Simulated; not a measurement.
# C₂H₅Si₂ (charge +1): geometry relaxation (part 1 of 2)

System: C₂H₅Si₂, charge +1.
Method: RKS PBE-D4/def2-SVP.

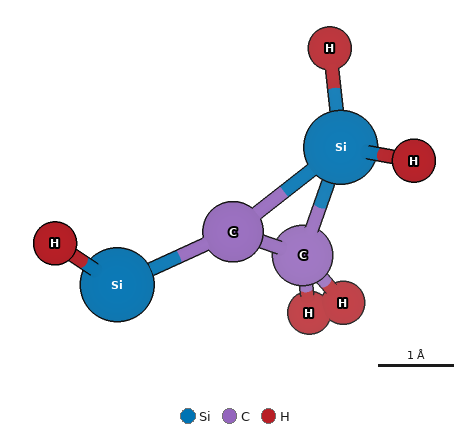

**Figure 1.** The structure as given in the input (ball-and-stick view, seen at an oblique angle).

## Input
```yaml
crystal:
  periodic: [false, false, false]
  atoms:
    - {symbol: Si, position_ang: [-0.026060, 1.528173, -1.137626]}
    - {symbol: C, position_ang: [-0.014212, 0.117998, -0.073533]}
    - {symbol: C, position_ang: [0.719029, -1.022378, -0.073377]}
    - {symbol: Si, position_ang: [-0.461748, -1.008527, 1.319963]}
    - {symbol: H, position_ang: [1.288741, -1.809160, -0.497645]}
    - {symbol: H, position_ang: [-0.947419, 2.653299, -0.906581]}
    - {symbol: H, position_ang: [1.505875, -1.421217, -0.704821]}
    - {symbol: H, position_ang: [0.036516, -0.677964, 2.664650]}
    - {symbol: H, position_ang: [-1.700077, -1.795211, 1.204321]}
basis:
  gaussian: {orbitals: def2-SVP}
total_charge: 1
hamiltonian: {xc: pbe, dispersion: d4}
relax: {f_tol: 0.03, max_steps: 250}
```

Hardware: 2 threads of Arm Neoverse V2, 95 GiB of memory available, shared host.

Launch command:
```bash
dft run in.yaml --threads 2 --pin off --events-out ev --progress --plain --max-ram 4352MiB
```

## Log
```
Functional definition: PBE
  name "PBE"
  cite "Perdew, Burke & Ernzerhof, Phys. Rev. Lett. 77, 3865 (1996) doi:10.1103/PhysRevLett.77.3865"
  parent pbe
  parameter kappa = 0.804
  parameter beta = 0.06672455060314922
  exchange = pbe_x(kappa = kappa, mu = beta*pi^2/3)
  correlation = pbe_c(beta = beta)
998 factors; their error is unknown
mean field evaluation 1: about -17833.0172 eV, gradient 1.1e2 eV
mean field evaluation 2: about -17563.6429 eV, gradient 2.3e2 eV
mean field evaluation 4: about -17866.3951 eV, gradient 4.5e1 eV
mean field evaluation 8: about -17872.5083 eV, gradient 1.1e1 eV
mean field evaluation 16: about -17873.3965 eV, gradient 5.8e-3 eV
mean field evaluation 32: about -17873.3256 eV, gradient 1.1e-4 eV
mean field -17873.39654337 eV, -656.8352079455 hartree, gradient 7.0e-5 eV, S^2 0.000000; 3 other end points of the search recorded, 0 dependent functions left out
the calculation of the forces begins
reference -17873.39657966 eV, -656.8352092790 hartree; 22, 22 occupied and 67, 67 virtual orbitals, 998 factors
relax step   1: F+E_penalty+E_count = -17873.58770572 eV  Δ(F+E_penalty+E_count) = +0.000e0 eV  max|allowed force component| = 2.636e1 eV/Å  Δτ_max = 0.0000 Å  (125 SCF iters, accepted)
these checks for a lower state are left out or cut short: starts, cluster_reference, orbital_swaps, neighbouring_geometries, increment
998 factors; their error is unknown
mean field -17878.12617858 eV, -657.0090188337 hartree, gradient 2.4e-5 eV, S^2 0.000000; 1 other end points of the search recorded, 0 dependent functions left out
[... from here on the field's lines of each further geometry are left out, up to the last ...]
relax step   2: F+E_penalty+E_count = -17878.31434604 eV  Δ(F+E_penalty+E_count) = -4.727e0 eV  max|allowed force component| = 6.110e0 eV/Å  Δτ_max = 0.1946 Å  (48 SCF iters, accepted)
relax step   3: F+E_penalty+E_count = -17879.27530973 eV  Δ(F+E_penalty+E_count) = -9.610e-1 eV  max|allowed force component| = 2.507e0 eV/Å  Δτ_max = 0.1947 Å  (31 SCF iters, accepted)
relax step   4: F+E_penalty+E_count = -17879.56541278 eV  Δ(F+E_penalty+E_count) = -2.901e-1 eV  max|allowed force component| = 1.780e0 eV/Å  Δτ_max = 0.1998 Å  (35 SCF iters, accepted)
relax step   5: F+E_penalty+E_count = -17879.96734350 eV  Δ(F+E_penalty+E_count) = -4.019e-1 eV  max|allowed force component| = 1.521e0 eV/Å  Δτ_max = 0.1957 Å  (35 SCF iters, accepted)
relax step   6: F+E_penalty+E_count = -17880.54758079 eV  Δ(F+E_penalty+E_count) = -5.802e-1 eV  max|allowed force component| = 2.197e0 eV/Å  Δτ_max = 0.1904 Å  (35 SCF iters, accepted)
relax step   7: F+E_penalty+E_count = -17881.21987175 eV  Δ(F+E_penalty+E_count) = -6.723e-1 eV  max|allowed force component| = 1.992e0 eV/Å  Δτ_max = 0.1949 Å  (36 SCF iters, accepted)
relax step   8: F+E_penalty+E_count = -17881.77473725 eV  Δ(F+E_penalty+E_count) = -5.549e-1 eV  max|allowed force component| = 9.506e-1 eV/Å  Δτ_max = 0.1948 Å  (37 SCF iters, accepted)
relax step   9: F+E_penalty+E_count = -17881.97869729 eV  Δ(F+E_penalty+E_count) = -2.040e-1 eV  max|allowed force component| = 1.486e0 eV/Å  Δτ_max = 0.1992 Å  (30 SCF iters, accepted)
relax step  10: F+E_penalty+E_count = -17882.12500972 eV  Δ(F+E_penalty+E_count) = -1.463e-1 eV  max|allowed force component| = 7.900e-1 eV/Å  Δτ_max = 0.2000 Å  (36 SCF iters, accepted)
relax step  11: F+E_penalty+E_count = -17882.20277125 eV  Δ(F+E_penalty+E_count) = -7.776e-2 eV  max|allowed force component| = 9.332e-1 eV/Å  Δτ_max = 0.1107 Å  (29 SCF iters, accepted)
relax step  12: F+E_penalty+E_count = -17882.26236844 eV  Δ(F+E_penalty+E_count) = -5.960e-2 eV  max|allowed force component| = 4.072e-1 eV/Å  Δτ_max = 0.0896 Å  (30 SCF iters, accepted)
relax step  13: F+E_penalty+E_count = -17882.31258851 eV  Δ(F+E_penalty+E_count) = -5.022e-2 eV  max|allowed force component| = 4.901e-1 eV/Å  Δτ_max = 0.1248 Å  (29 SCF iters, accepted)
relax step  14: F+E_penalty+E_count = -17882.39742880 eV  Δ(F+E_penalty+E_count) = -8.484e-2 eV  max|allowed force component| = 9.686e-1 eV/Å  Δτ_max = 0.1950 Å  (36 SCF iters, accepted)
relax step  15: F+E_penalty+E_count = -17882.51982865 eV  Δ(F+E_penalty+E_count) = -1.224e-1 eV  max|allowed force component| = 1.284e0 eV/Å  Δτ_max = 0.1949 Å  (36 SCF iters, accepted)
relax step  16: F+E_penalty+E_count = -17882.79659299 eV  Δ(F+E_penalty+E_count) = -2.768e-1 eV  max|allowed force component| = 1.248e0 eV/Å  Δτ_max = 0.1951 Å  (29 SCF iters, accepted)
relax step  17: F+E_penalty+E_count = -17883.21399291 eV  Δ(F+E_penalty+E_count) = -4.174e-1 eV  max|allowed force component| = 1.244e0 eV/Å  Δτ_max = 0.1948 Å  (29 SCF iters, accepted)
relax step  18: F+E_penalty+E_count = -17883.54287712 eV  Δ(F+E_penalty+E_count) = -3.289e-1 eV  max|allowed force component| = 1.029e0 eV/Å  Δτ_max = 0.1948 Å  (29 SCF iters, accepted)
relax step  19: F+E_penalty+E_count = -17883.68750535 eV  Δ(F+E_penalty+E_count) = -1.446e-1 eV  max|allowed force component| = 1.016e0 eV/Å  Δτ_max = 0.1949 Å  (35 SCF iters, accepted)
relax step  20: F+E_penalty+E_count = -17883.76185375 eV  Δ(F+E_penalty+E_count) = -7.435e-2 eV  max|allowed force component| = 6.098e-1 eV/Å  Δτ_max = 0.1999 Å  (35 SCF iters, accepted)
relax step  21: F+E_penalty+E_count = -17883.73408196 eV  Δ(F+E_penalty+E_count) = +2.777e-2 eV  max|allowed force component| = 7.845e-1 eV/Å  Δτ_max = 0.1869 Å  (35 SCF iters, rejected (line search))
relax step  22: F+E_penalty+E_count = -17883.78219976 eV  Δ(F+E_penalty+E_count) = -2.035e-2 eV  max|allowed force component| = 2.004e-1 eV/Å  Δτ_max = 0.0935 Å  (29 SCF iters, accepted)
relax step  23: F+E_penalty+E_count = -17883.78935576 eV  Δ(F+E_penalty+E_count) = -7.156e-3 eV  max|allowed force component| = 4.688e-1 eV/Å  Δτ_max = 0.0756 Å  (29 SCF iters, accepted)
relax step  24: F+E_penalty+E_count = -17883.79685609 eV  Δ(F+E_penalty+E_count) = -7.500e-3 eV  max|allowed force component| = 5.115e-2 eV/Å  Δτ_max = 0.0186 Å  (30 SCF iters, accepted)
the calculation of the forces begins
reference -17883.59731123 eV, -657.2100792499 hartree; 22, 22 occupied and 67, 67 virtual orbitals, 998 factors
relax step  25: F+E_penalty+E_count = -17883.79730539 eV  Δ(F+E_penalty+E_count) = -4.493e-4 eV  max|allowed force component| = 1.988e-2 eV/Å  Δτ_max = 0.0134 Å  (30 SCF iters, accepted)
998 factors; their error is unknown
mean field evaluation 224: about -17879.3290 eV, gradient 3.2e1 eV
```

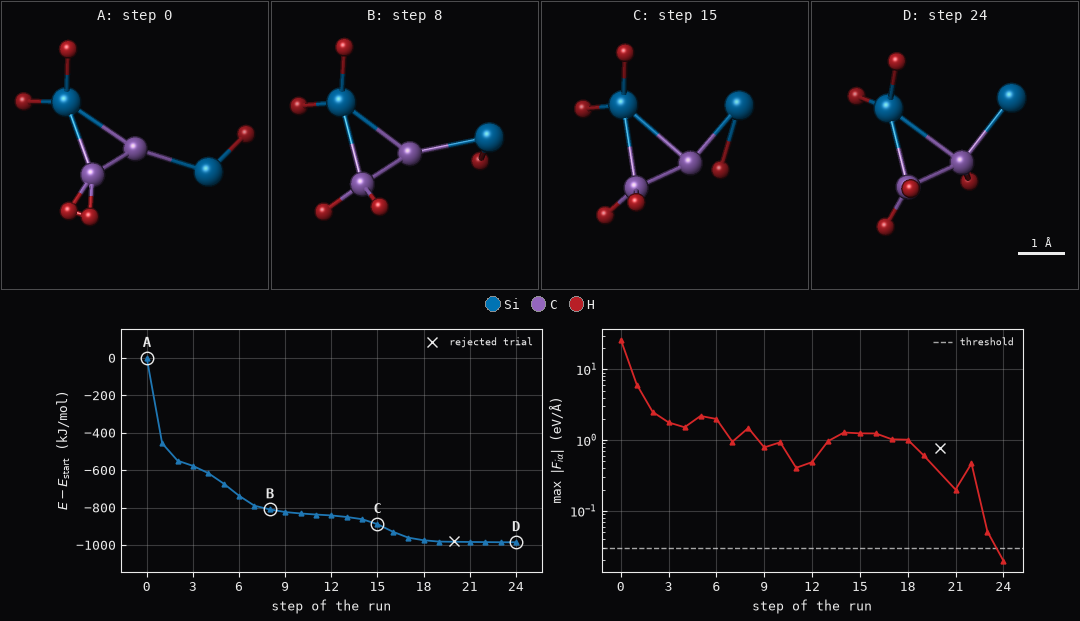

**Figure 2.** Frames of the relaxation (ball-and-stick view, seen at a tilt) above the curves, on which the letters mark them (the first geometry is step 0 here and step 1 in the log).

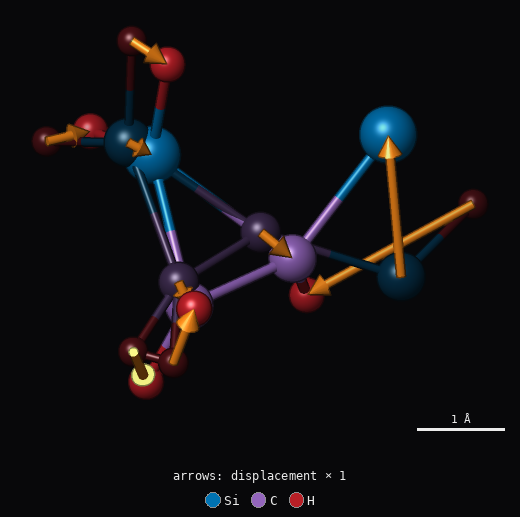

**Figure 3.** Start (faint) and end (solid) with the displacements as orange arrows, at true length (ball-and-stick view, seen at a tilt). The two geometries are laid on each other by the best rigid fit. The energy falls by 985.1 kJ/mol in 24 geometry steps. Largest force component: 26 eV/Å at the start, 0.02 eV/Å at the end. The line search rejected the trial step at point 20 (counted from 0) and went back. The largest move after the best rigid fit is that of H6, 2.21 Å. By element the largest moves are H 2.21 Å, Si 1.73 Å, C 0.48 Å. Among the contacts that change: C2–H6 2.827 → 1.123 Å, H5–H7 0.490 → 1.849 Å, Si1–H6 1.472 → 2.341 Å, C2–Si4 1.847 → 2.013 Å. New bonds form: C2–H6 (2.83 → 1.12 Å). Bonds break: H5–H7 (0.49 → 1.85 Å), Si1–H6 (1.47 → 2.34 Å). Among the angles that change: H5–C3–H7 26.4° → 113.7°, Si1–C2–Si4 160.0° → 91.2°, Si4–C3–H7 156.3° → 112.0°. (Atoms are counted from 1 in the order of the input.)

```
mean field -17883.59727693 eV, -657.2100779896 hartree, gradient 1.7e-5 eV, S^2 0.000000; 1 other end points of the search recorded, 0 dependent functions left out
the calculation of the forces begins
reference -17883.59731123 eV, -657.2100792499 hartree; 22, 22 occupied and 67, 67 virtual orbitals, 998 factors
Total energy: -17883.79733968 eV, -657.2174301601 hartree
Atom 0 at     0.003667     1.867610     0.493832 Å, force     0.001754    -0.002978     0.004609 eV/Å
Atom 1 at     0.086262     0.352701    -0.477835 Å, force    -0.000128    -0.013838    -0.009356 eV/Å
Atom 2 at     0.697568    -1.008710    -0.403164 Å, force     0.004898     0.019877    -0.003107 eV/Å
Atom 3 at    -0.390301    -0.756869     1.133285 Å, force    -0.010613     0.007067    -0.002604 eV/Å
Atom 4 at     0.388570    -1.738493    -1.170981 Å, force    -0.004530    -0.007370     0.003096 eV/Å
Atom 5 at    -0.770643     0.447878    -1.198181 Å, force     0.004800     0.002007     0.009067 eV/Å
Atom 6 at     1.770813    -1.062445    -0.145196 Å, force     0.002662     0.000720     0.004457 eV/Å
Atom 7 at     0.411992    -0.320127     2.317046 Å, force     0.006161     0.000456    -0.007746 eV/Å
Atom 8 at    -1.797283    -1.216533     1.246544 Å, force    -0.005003    -0.005942     0.001583 eV/Å
Dipole moment:    -0.078267     0.060313     0.013957 e Å
```

## Trajectory as extended XYZ (Å, eV, eV/Å), 25 frames, from step=1 to step=25
```
9
Properties=species:S:1:pos:R:3:forces:R:3 step=1 energy=-17873.58771
Si   -0.0261    1.5282   -1.1376    2.4979   2.3003  -2.3779
C    -0.0142    0.1180   -0.0735   -0.5769  -1.0973  -0.0082
C     0.7190   -1.0224   -0.0734   -4.5972   2.7230   4.8189
Si   -0.4617   -1.0085    1.3200    0.0037  -0.2695   1.2040
H     1.2887   -1.8092   -0.4976  -11.2666 -26.3565  10.8068
H    -0.9474    2.6533   -0.9066   -1.4652  -0.0906   0.5240
H     1.5059   -1.4212   -0.7048   15.4214  23.0382 -15.1035
H     0.0365   -0.6780    2.6646    0.2006   0.0045   0.2617
H    -1.7001   -1.7952    1.2043   -0.2176  -0.2521  -0.1258
9
Properties=species:S:1:pos:R:3:forces:R:3 step=2 energy=-17878.31435
Si    0.1456    1.6178   -1.1559    0.9588   1.9811  -1.0986
C    -0.0416    0.1282   -0.0997   -0.0977  -0.9053   0.1296
C     0.6773   -1.0247   -0.0545   -1.4796   0.4745   1.5249
Si   -0.4852   -0.9835    1.3510   -0.3628  -0.0202   0.7202
H     1.2476   -1.9165   -0.4732   -2.1262  -6.1098   2.1685
H    -1.0410    2.5684   -0.8932   -0.2915  -0.6933   0.1186
H     1.5507   -1.3378   -0.7826    3.3499   5.3653  -3.7169
H     0.0537   -0.6749    2.6921    0.1060   0.0305   0.1588
H    -1.7064   -1.8121    1.2113   -0.0569  -0.1228  -0.0051
9
Properties=species:S:1:pos:R:3:forces:R:3 step=3 energy=-17879.27531
Si    0.3081    1.7250   -1.1491   -0.5158   0.8040   0.1131
C    -0.0494    0.1384   -0.1183    0.4352  -0.2947   0.0429
C     0.6369   -1.0340   -0.0494   -0.0634  -0.5357  -0.0385
Si   -0.5175   -0.9550    1.3775   -0.2663   0.1965   0.1554
H     1.2325   -1.9630   -0.4743   -1.0766  -2.2276   1.1436
H    -1.0950    2.4099   -0.8861    0.4682  -0.4742  -0.2224
H     1.5397   -1.2657   -0.8518    0.9999   2.5071  -1.3017
H     0.0588   -0.6614    2.7142    0.0249   0.0282   0.0505
H    -1.7134   -1.8292    1.2325   -0.0061  -0.0037   0.0572
9
Properties=species:S:1:pos:R:3:forces:R:3 step=4 energy=-17879.56541
Si    0.3117    1.8443   -0.9888   -0.1087   0.1166   0.4072
C     0.0448    0.1498   -0.0389   -0.1450  -0.1869  -0.8636
C     0.6364   -1.1004   -0.0729    0.5546   0.0060  -0.3263
Si   -0.4948   -0.9609    1.3951    0.0595   0.1452   0.0995
H     1.1495   -2.0447   -0.5731   -1.3140  -1.1266   0.6153
H    -1.1775    2.3794   -1.0632    0.4392  -0.7085   0.0682
H     1.5846   -1.2599   -0.8412    0.4564   1.7805  -0.1347
H     0.0582   -0.6370    2.7315    0.0642  -0.0723   0.1190
H    -1.7122   -1.8056    1.2469   -0.0061   0.0461   0.0153
9
Properties=species:S:1:pos:R:3:forces:R:3 step=5 energy=-17879.96734
Si    0.3751    1.9252   -0.8632   -0.8677  -0.4563   0.5292
C     0.0558    0.1526   -0.0551   -0.1699   0.3016  -0.7991
C     0.6249   -1.1186   -0.0997    1.5209  -0.5008  -1.2414
Si   -0.4909   -0.9275    1.3941    0.2237   0.1600   0.1329
H     1.0535   -2.0846   -0.6288   -1.4561  -0.2042   0.5852
H    -1.1963    2.1948   -1.1254    0.8915  -0.4758   0.0862
H     1.6136   -1.1790   -0.8207   -0.1859   1.1473   0.7085
H     0.0793   -0.6305    2.7333    0.0254  -0.0296   0.0575
H    -1.7144   -1.7674    1.2609    0.0180   0.0578  -0.0591
9
Properties=species:S:1:pos:R:3:forces:R:3 step=6 energy=-17880.54758
Si    0.3770    1.9750   -0.7129   -1.1726  -0.9124   0.3765
C     0.0685    0.1544   -0.0801   -0.4211   0.9722  -0.8878
C     0.6377   -1.1311   -0.1430    2.1971  -0.9325  -1.5894
Si   -0.4589   -0.8977    1.3824    0.2533  -0.0517   0.3307
H     0.8835   -2.1215   -0.7062   -1.6238   0.2649   0.6230
H    -1.1896    2.0328   -1.2007    1.1233  -0.2875   0.2560
H     1.6744   -1.1020   -0.7329   -0.4314   0.8275   1.0394
H     0.1004   -0.6178    2.7323    0.0185   0.0500  -0.0064
H    -1.6924   -1.7272    1.2565    0.0567   0.0693  -0.1420
```

The run behind this (9 atoms in its input) took 34 s of wall time on 2 threads of Arm Neoverse V2. The machine was shared with other jobs. The program was a development build.
